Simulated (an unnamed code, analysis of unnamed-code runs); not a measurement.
# Ti_B in BN (F-43m): charge-transition levels and formation energies

Charge states of Ti_B in BN (F-43m), set against the band edges. Model: a cell of 64 host atoms with 1 B taken out and 1 Ti put in.

Main program and level: unnamed code; place-levels on r2SCAN runs: charge-transition levels and formation energies with image-charge correction and potential alignment at the atomic sites.

In doubt: warnings of the run leave room for a lower electronic state (in some of the runs), so energies may not be the lowest and differences between runs may mislead.

### Step 1. Starting point

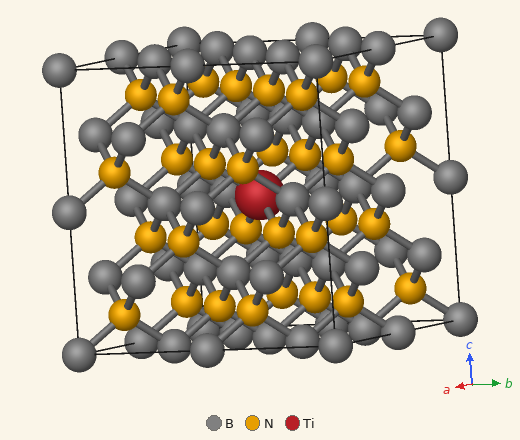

The starting structure, seen slightly off an axis (boron grey, nitrogen orange, titanium red). Bonds to atoms that aren't drawn are left out. Some periodic images of atoms are drawn too.

The cell holds 64 atoms: 31 B, 32 N and 1 Ti. Its edges and angles: a = 7.219 Å, b = 7.219 Å, c = 7.219 Å, α = 90.0°, β = 90.0°, γ = 90.0°. It derives from BN (space group F-43m). Nearest the centre at fractional (0.500, 0.500, 0.500): Ti57 at 0.00 Å, N8 at 1.56 Å, N46 at 1.56 Å, N31 at 1.56 Å, N53 at 1.56 Å, B27 at 2.55 Å, B19 at 2.55 Å, B12 at 2.55 Å.

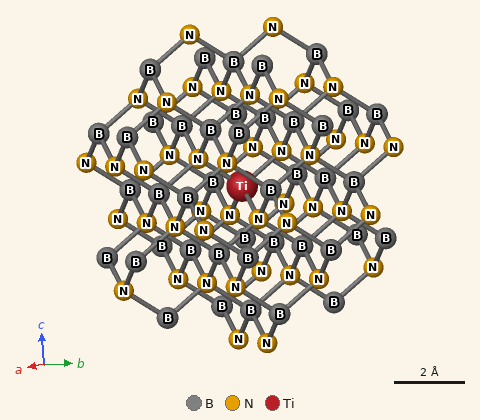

The atoms within 5 Å of the centre.

Structure file:

```xyz
64
Lattice="7.2195 0.0000 0.0000 0.0000 0.0000 -7.2195 0.0000 7.2195 0.0000" Properties=species:S:1:pos:R:3 pbc="T T T"
B     0.0000    0.0000    0.0000
B     0.0000    1.8049   -1.8049
B     1.8049    1.8049    0.0000
B     1.8049    0.0000   -1.8049
N     0.9024    2.7073   -0.9024
N     0.9024    0.9024   -2.7073
N     2.7073    0.9024   -0.9024
N     2.7073    2.7073   -2.7073
B     0.0000    3.6097    0.0000
B     0.0000    5.4146   -1.8049
B     1.8049    5.4146    0.0000
B     1.8049    3.6097   -1.8049
N     0.9024    6.3170   -0.9024
N     0.9024    4.5122   -2.7073
N     2.7073    4.5122   -0.9024
N     2.7073    6.3170   -2.7073
B     0.0000    0.0000   -3.6097
B     0.0000    1.8049   -5.4146
B     1.8049    1.8049   -3.6097
B     1.8049    0.0000   -5.4146
N     0.9024    2.7073   -4.5122
N     0.9024    0.9024   -6.3170
N     2.7073    0.9024   -4.5122
N     2.7073    2.7073   -6.3170
B     0.0000    3.6097   -3.6097
B     0.0000    5.4146   -5.4146
B     1.8049    5.4146   -3.6097
B     1.8049    3.6097   -5.4146
N     0.9024    6.3170   -4.5122
N     0.9024    4.5122   -6.3170
N     2.7073    4.5122   -4.5122
N     2.7073    6.3170   -6.3170
B     3.6097    0.0000    0.0000
B     3.6097    1.8049   -1.8049
B     5.4146    1.8049    0.0000
B     5.4146    0.0000   -1.8049
N     4.5122    2.7073   -0.9024
N     4.5122    0.9024   -2.7073
N     6.3170    0.9024   -0.9024
N     6.3170    2.7073   -2.7073
B     3.6097    3.6097    0.0000
B     3.6097    5.4146   -1.8049
B     5.4146    5.4146    0.0000
B     5.4146    3.6097   -1.8049
N     4.5122    6.3170   -0.9024
N     4.5122    4.5122   -2.7073
N     6.3170    4.5122   -0.9024
N     6.3170    6.3170   -2.7073
B     3.6097    0.0000   -3.6097
B     3.6097    1.8049   -5.4146
B     5.4146    1.8049   -3.6097
B     5.4146    0.0000   -5.4146
N     4.5122    2.7073   -4.5122
N     4.5122    0.9024   -6.3170
N     6.3170    0.9024   -4.5122
N     6.3170    2.7073   -6.3170
Ti    3.6097    3.6097   -3.6097
B     3.6097    5.4146   -5.4146
B     5.4146    5.4146   -3.6097
B     5.4146    3.6097   -5.4146
N     4.5122    6.3170   -4.5122
N     4.5122    4.5122   -6.3170
N     6.3170    4.5122   -4.5122
N     6.3170    6.3170   -6.3170
```

Known beforehand: the electronic dielectric constant, 4.61, and the static one, 6.79, computed on the host (DFPT, PBEsol, on the LDA cell), and a cell off the functional's own equilibrium shifts the ionic part.

The cell's shortest repeat is 7.2 Å.

### Step 2. Charge states

Levels follow from differences of total energies between charge states, each relaxed by itself.

Each atom starts 0.05 Å or so off its site in a random direction: a symmetric start keeps its symmetry, and would miss off-centre moves and Jahn–Teller distortions. Forces are taken at the zone centre alone. The cell holds 1 electron more than the neutral one, with a uniform background that keeps it neutral on the whole. The moment is locked at 2 μB to get this spin state; other moments, where tried, are runs of their own.

The sampling was tested on the host first: at the k-points planned (1x1x1 Gamma-centred) its energy lies 0.041 eV an atom from the dense-mesh value, so the final energies take a denser sampling.

One state's input; the others differ in charge, spin, start and seed, and in occupations where the table says so.

Input file qm1_M2.relax_smeared/input.yaml:

```yaml
crystal:
  lattice:
    - [7.21946078, 0.0, 0.0]
    - [0.0, 0.0, -7.21946078]
    - [0.0, 7.21946078, 0.0]
  atoms:
    - { symbol: B, position: [0.0, 0.0, 0.0] }
    - { symbol: B, position: [0.0, 0.25, 0.25] }
    - { symbol: B, position: [0.25, 0.0, 0.25] }
    - { symbol: B, position: [0.25, 0.25, 0.0] }
    - { symbol: "N", position: [0.125, 0.125, 0.375] }
    - { symbol: "N", position: [0.125, 0.375, 0.125] }
    - { symbol: "N", position: [0.375, 0.125, 0.125] }
    - { symbol: "N", position: [0.375, 0.375, 0.375] }
    - { symbol: B, position: [0.0, 0.0, 0.5] }
    - { symbol: B, position: [0.0, 0.25, 0.75] }
    - { symbol: B, position: [0.25, 0.0, 0.75] }
    - { symbol: B, position: [0.25, 0.25, 0.5] }
    - { symbol: "N", position: [0.125, 0.125, 0.875] }
    - { symbol: "N", position: [0.125, 0.375, 0.625] }
    - { symbol: "N", position: [0.375, 0.125, 0.625] }
    - { symbol: "N", position: [0.375, 0.375, 0.875] }
    - { symbol: B, position: [0.0, 0.5, 0.0] }
    - { symbol: B, position: [0.0, 0.75, 0.25] }
    - { symbol: B, position: [0.25, 0.5, 0.25] }
    - { symbol: B, position: [0.25, 0.75, 0.0] }
    - { symbol: "N", position: [0.125, 0.625, 0.375] }
    - { symbol: "N", position: [0.125, 0.875, 0.125] }
    - { symbol: "N", position: [0.375, 0.625, 0.125] }
    - { symbol: "N", position: [0.375, 0.875, 0.375] }
    - { symbol: B, position: [0.0, 0.5, 0.5] }
    - { symbol: B, position: [0.0, 0.75, 0.75] }
    - { symbol: B, position: [0.25, 0.5, 0.75] }
    - { symbol: B, position: [0.25, 0.75, 0.5] }
    - { symbol: "N", position: [0.125, 0.625, 0.875] }
    - { symbol: "N", position: [0.125, 0.875, 0.625] }
    - { symbol: "N", position: [0.375, 0.625, 0.625] }
    - { symbol: "N", position: [0.375, 0.875, 0.875] }
    - { symbol: B, position: [0.5, 0.0, 0.0] }
    - { symbol: B, position: [0.5, 0.25, 0.25] }
    - { symbol: B, position: [0.75, 0.0, 0.25] }
    - { symbol: B, position: [0.75, 0.25, 0.0] }
    - { symbol: "N", position: [0.625, 0.125, 0.375] }
    - { symbol: "N", position: [0.625, 0.375, 0.125] }
    - { symbol: "N", position: [0.875, 0.125, 0.125] }
    - { symbol: "N", position: [0.875, 0.375, 0.375] }
    - { symbol: B, position: [0.5, 0.0, 0.5] }
    - { symbol: B, position: [0.5, 0.25, 0.75] }
    - { symbol: B, position: [0.75, 0.0, 0.75] }
    - { symbol: B, position: [0.75, 0.25, 0.5] }
    - { symbol: "N", position: [0.625, 0.125, 0.875] }
    - { symbol: "N", position: [0.625, 0.375, 0.625] }
    - { symbol: "N", position: [0.875, 0.125, 0.625] }
    - { symbol: "N", position: [0.875, 0.375, 0.875] }
    - { symbol: B, position: [0.5, 0.5, 0.0] }
    - { symbol: B, position: [0.5, 0.75, 0.25] }
    - { symbol: B, position: [0.75, 0.5, 0.25] }
    - { symbol: B, position: [0.75, 0.75, 0.0] }
    - { symbol: "N", position: [0.625, 0.625, 0.375] }
    - { symbol: "N", position: [0.625, 0.875, 0.125] }
    - { symbol: "N", position: [0.875, 0.625, 0.125] }
    - { symbol: "N", position: [0.875, 0.875, 0.375] }
    - { symbol: Ti, position: [0.5, 0.5, 0.5], spin: 2.0 }
    - { symbol: B, position: [0.5, 0.75, 0.75] }
    - { symbol: B, position: [0.75, 0.5, 0.75] }
    - { symbol: B, position: [0.75, 0.75, 0.5] }
    - { symbol: "N", position: [0.625, 0.625, 0.875] }
    - { symbol: "N", position: [0.625, 0.875, 0.625] }
    - { symbol: "N", position: [0.875, 0.625, 0.625] }
    - { symbol: "N", position: [0.875, 0.875, 0.875] }
  host:
    repeats: [2, 2, 2]
    atoms:
      - { symbol: B, position: [0.0, 0.0, 0.0] }
      - { symbol: B, position: [0.0, 0.5, 0.5] }
      # ... 6 more atoms of the perfect host
total_charge: -1
basis:
  ecutwfc: 500
  xc_grid: 2
hamiltonian:
  xc: r2scan
kpoints:
  mp_grid: { grid: [1, 1, 1] }
magnetization:
  spin_polarized: true
  initial_magnetization: 2
  spin_locking: { lock_magnetization: hard }
scf:
  occupations: { method: fermi_dirac, width: 0.01 }
  max_iter: 60
output:
  forces: true
  charged_corrections:
    epsilon: 4.61
    static_epsilon: 6.79
    defect_position: [0.5, 0.5, 0.5]
relax:
  f_tol: 0.01
  max_steps: 80
  random_displacement: { amplitude: 0.05, seed: 9659 }
checkpoint:
  write: "../qm1_M2.relax_smeared.run"
  compress: false
  write_wavefunctions: true
  write_every: 100000
```

Run with:

```
> dft run input.yaml --threads 4 --pin off --max-ram 14131MiB --backend cpu --events-out ev --progress --plain --runs-dir out
```

The relaxed structure is kept and the sampling changed to a 2×2×2 shifted mesh.

The run of this state that the levels use, under r2SCAN:

Input file qm1_M2.point/input.yaml:

```yaml
crystal:
  checkpoint: "../qm1_M2.relax_smeared.run"
  host: checkpoint
total_charge: -1
basis:
  ecutwfc: 500
  xc_grid: 2
hamiltonian:
  xc: r2scan
kpoints:
  mp_grid: { grid: [2, 2, 2], shift: [0.5, 0.5, 0.5] }
magnetization:
  spin_polarized: true
  initial_magnetization: 2
  spin_locking: { lock_magnetization: hard }
scf:
  occupations: { method: fermi_dirac, width: 0.01 }
  max_iter: 60
output:
  forces: true
  eigenvalues: true
  charged_corrections:
    epsilon: 4.61
    static_epsilon: 6.79
    defect_position: [0.5, 0.5, 0.5]
  eigenstates: { localisation: true }
  populations: true
  efg: {}
  band_densities: [{ bands: [v1, v1] }, { bands: [c1, c1] }]
  write_density: true
  write_potential: true
  volumetric_format: npy
checkpoint:
  read: "../qm1_M2.relax_smeared.run"
  write: "../qm1_M2.point.run"
  compress: false
  write_wavefunctions: false
  write_every: 100000
```

Relaxations under r2SCAN at the zone centre alone; times on 4 threads of Arm Neoverse V2, shared host:

```tsv
charge	moment (μB)	occupations	outcome	steps	largest displacement against the far atoms (Å)	time
0	1	fermi-dirac	converged	18	0.28	4.2 min
−1	2	fermi-dirac	converged	24	0.32	4.5 min
```

Single points under r2SCAN at a 2×2×2 shifted mesh; times on 4 threads of Arm Neoverse V2, shared host:

```tsv
charge	moment (μB)	occupations	outcome	time
0	1	fermi-dirac	converged	80 s
−1	2	fermi-dirac	converged	50 s
```

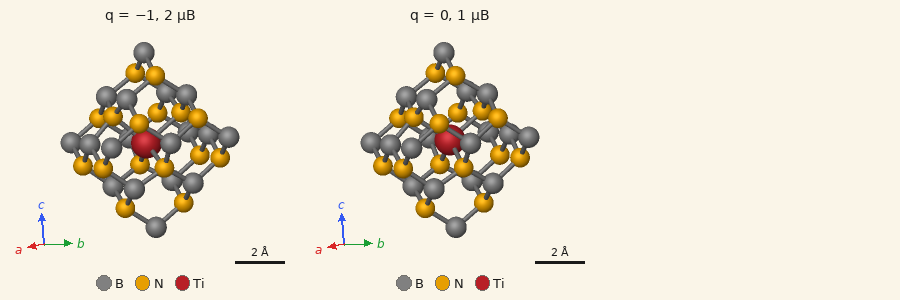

The structures near the centre after relaxation with r2SCAN, by charge.

Distances (Å) from Ti57 to the nearest atoms after relaxation with r2SCAN:

```tsv
charge	moment (μB)	1.	2.	3.	4.	5.	6.
−1	2	N 1.84	N 1.84	N 1.84	N 1.94	B 2.47	B 2.47
0	1	N 1.84	N 1.84	N 1.84	N 1.84	B 2.60	B 2.60
```

### Step 3. Levels against the band edges, r2SCAN

A charged cell interacts with its images and the background, and its potential has another zero than the host's. place-levels removes the first by a point-charge model, screened by the static dielectric constant since the ions have relaxed around the charge, and the second by comparing potentials at atoms far from the defect.

The host is a run of the defect-free crystal in the same cutoffs, grids and k-points, so that basis and sampling errors cancel in part in the differences. The host is run in a cell of 8 atoms on a matching mesh. Its band edges are searched through the zone by a band path, so the gap is smaller than, or equal to, that on the mesh. Chemical potentials are energies per atom of B (alpha-rhombohedral (B12)) and Ti (hcp), run with the same functional and cutoff.

Input file levels.point.yaml:

```yaml
host:
  run: host.point.run
states: [q0_M1.point.run, qm1_M2.point.run]
geometry_from:
  q0_M1.point.run: q0_M1.relax_smeared.run
  qm1_M2.point.run: qm1_M2.relax_smeared.run
chemical_potentials:
  B:
    energy: -156.553983
    dataset: "<sha256 of the dataset>"
  Ti:
    energy: -2504.370405
    dataset: "<sha256 of the dataset>"
epsilon: 4.61
static_epsilon: 6.79
vertical:
  - { from: qm1_M2.point.run, to: qm1_M2.point_neutral.run }
```

Run with:

```
> dft place-levels levels.point.yaml -- --threads 4 --pin off --max-ram 14131MiB
```

The program printed:

```text
[... repeated set-up lines and file paths are left out, and long positions are rounded to six places ...]
(0/-1) 5.003 eV above the valence edge (+5.031 eV without the band-filling correction), 0.000 eV under the conduction edge
formation energy of charge 0: +6.513 eV with the Fermi level at the valence edge
formation energy of charge -1: +11.515 eV with the Fermi level at the valence edge
vertical -1 to 0: no energy, since no alignment is typed
  the change from vertical[0].from (qm1_M2.point.run) to vertical[0].to (qm1_M2.point_neutral.run): by its potential at epsilon 4.61 it stands at 0.507 0.492 0.505, with an rms radius of about 1.7 Å (1.0 1.0 1.0 Å across the planes of the cell's vectors); [...]
  edges by r2scan, gap 5.003 eV; the host is sampled to repeats of 20.42 Å
  the defect's cells are sampled to repeats of 20.42 Å, like sampling
  charge 0: +0.000 eV for its dipole among its images, +0.000 omitted
  charge -1: -19733.4054 eV with its correction of -0.118 eV, at epsilon 6.79, aligned at sites: +0.5347 eV, mean over 35 atomic sites at or beyond 3.61 Å from the defect at [0.5000, 0.5000, 0.5000], with +0.000000 for the charge's moments and without [...]
  of states[0] (q0_M1.point.run): its alignment with the host at atomic sites is doubtful: the mean over the far sites moves by -0.1003 eV from their farther parts to their nearer, more than 0.05 eV. [...]
  of states[1] (qm1_M2.point.run): a band-filling correction moves a carrier to the host's band edge, which changes its energy by -0.028 eV; [...]
  of vertical[0].from (qm1_M2.point.run): stability_check_not_made
  of vertical[0].to (qm1_M2.point_neutral.run): its solution was reached by way of a converged one of higher free energy, in the state of a single point ahead of it or from where its search with frozen cores ended, in this run or in one that it set out from; [...]
```

Wall time 0.21 s (4 threads of Arm Neoverse V2, shared host).

Levels between the charges placed, in eV above the valence top:

```tsv
	gap (eV)	(0/−1)
r2SCAN	5.00	5.00
```

Corrections by state:

```tsv
charge	moment (μB)	image terms and alignment (eV)	band filling (eV)	ε used	over the lowest of its charge, as the program ranks them, band filling apart (eV)
0	1.0	0.000	-	-	0.000
−1	2.0	-0.118	-0.028	6.79	0.000
```

The charged structures listed were also run neutral, and place-levels reads from each pair, by the potential or the spins, how wide the charge is by which they differ; that can be the carrier of either run.

```tsv
charge	rms radius (Å)	spread where it is widest against the cell (Å)	wide from (Å)	reading
−1	1.7	1.04	1.25	narrow
```

The neutral runs of these pairs need not share the spin of the lowest neutral state, and very wide values only mean spread over the cell.

From the program's caveats on the states, each cut to its opening words:

- charge 0 (1 μB): its alignment with the host at atomic sites is doubtful: the mean over the far sites moves by -0.1003 eV from their farther parts to their nearer, more than [...]
- charge 0 (1 μB), −1 (2 μB): flagged: stability check not made
- charge −1 (2 μB): a band-filling correction moves a carrier to the host's band edge, which changes its energy by -0.028 eV
- charge −1 (2 μB): its alignment with the host at atomic sites is doubtful: the mean over the far sites moves by -0.1107 eV from their farther parts to their nearer, more than [...]
- charge −1 (2 μB): the host's ions (past the first shell or, of a walk that freed a part, those that it held) aren't shown at rest: they stand up to 0.079 Å off their sites, 2.45 [...]

The host's formation energy from the elements is -1.320 eV per atom; it sets how far the chemical potentials can move.

Formation energies (eV), B-rich (Δμ(B) = 0.00 eV, Δμ(N) = -2.64 eV, Δμ(Ti) = 0.00 eV):

```tsv
charge	Fermi level at the valence top	at the conduction bottom
0	6.51	6.51
−1	11.52	6.51
```

Formation energies (eV), N-rich (Δμ(N) = 0.00 eV, Δμ(B) = -2.64 eV, Δμ(Ti) = 0.00 eV):

```tsv
charge	Fermi level at the valence top	at the conduction bottom
0	3.87	3.87
−1	8.87	3.87
```

### Step 4. The same at the relaxations' own k-points

The relaxations' own energies give the levels at their sampling, for comparison.

Input file levels.relax_mesh.yaml:

```yaml
host:
  run: host.relax.run
states: [q0_M1.relax_smeared.run, qm1_M2.relax_smeared.run]
chemical_potentials:
  B:
    energy: -156.553983
    dataset: "<sha256 of the dataset>"
  Ti:
    energy: -2504.370405
    dataset: "<sha256 of the dataset>"
```

Run with:

```
> dft place-levels levels.relax_mesh.yaml -- --threads 4 --pin off --max-ram 14131MiB
```

The program printed:

```text
(0/-1) 4.574 eV above the valence edge, 0.400 eV under the conduction edge
formation energy of charge 0: +5.879 eV with the Fermi level at the valence edge
formation energy of charge -1: +10.454 eV with the Fermi level at the valence edge
  edges by r2scan, gap 4.974 eV; the host is sampled to repeats of 7.22 Å
[... the lines on each state left out ...]
```

It took 0.09 s on 4 threads.

Levels between neighbouring charges, in eV above the valence top:

```tsv
	gap (eV)	(0/−1)
the zone centre alone	4.97	4.57
a 2×2×2 shifted mesh	5.00	5.00
```

Going from the zone centre alone to a 2×2×2 shifted mesh moves formation energies against the elements by up to 1.06 eV; band-filling terms, which differ between samplings, are in these energies.

### Step 5. Results

```yaml
gap_of_the_host: 5.00 eV (r2SCAN)
level_0_minus_1: 5.00 eV above the valence top, at the conduction bottom (5.03 eV above the valence top without the band-filling term)
lowest_of_the_charges_placed_just_above_the_valence_top_0p02_ev: 0
lowest_of_the_charges_placed_just_below_the_conduction_bottom_0p02_ev: 0
lowest_formation_energy_at_mid_gap_of_the_charges_run_b_rich: 6.51 eV
lowest_formation_energy_at_mid_gap_of_the_charges_run_n_rich: 3.87 eV
```

**Reading.** Of the charges placed (−1 and 0), 0 is the lowest from 0.02 eV above the valence top to 0.02 eV below the conduction bottom, a gap of 5.00 eV. Charges above 0 were not placed, so these runs say nothing of levels that involve them. States placed: 0 at 1 μB; −1 at 2 μB. Other spin states or structures, where not listed, weren't placed. The program finds carriers beyond a band edge of the host and adds a band-filling term at charge −1 (-0.03 eV); steps to such a charge show no bound level, and a defect level inside a band would be read the same way. Ti is taken at its element; compounds, which aren't counted here, bound the chemical potentials and would shift these formation energies. Going from the zone centre alone to a 2×2×2 shifted mesh moves formation energies against the elements by up to 1.06 eV; band-filling terms, which differ between samplings, are in these energies. The program doubts the alignment of potentials for at least one state, a sign that the cell is small. Limits: the images are only 7.2 Å apart; r2SCAN makes the gap too small and tends to spread out bound carriers; where a gas molecule sets a chemical potential or the host's formation energy, its binding is uncorrected; force components of up to 0.45 eV/Å remain in a run at the final settings.

[Logs are printed without paths, hosts, clocks, repeated set-up lines and the standing remarks that a program may print on its own settings, such as how far it seeks lower states.]

[Hosts, paths, dates, database ids (printed as entryN), source tags and the programs' standing remarks are cut or masked in the printed files.]

[Where a table of states has a column of steps, it counts the stored structures, which are thinned; the runs took as many ionic steps or more.]

[A defect's name tells the site on which it was built; relaxed atoms can leave that site.]

[For some hosts the program warned that the k-mesh of the response run may be too coarse for force constants and the static dielectric constant; such warnings are not shown here.]
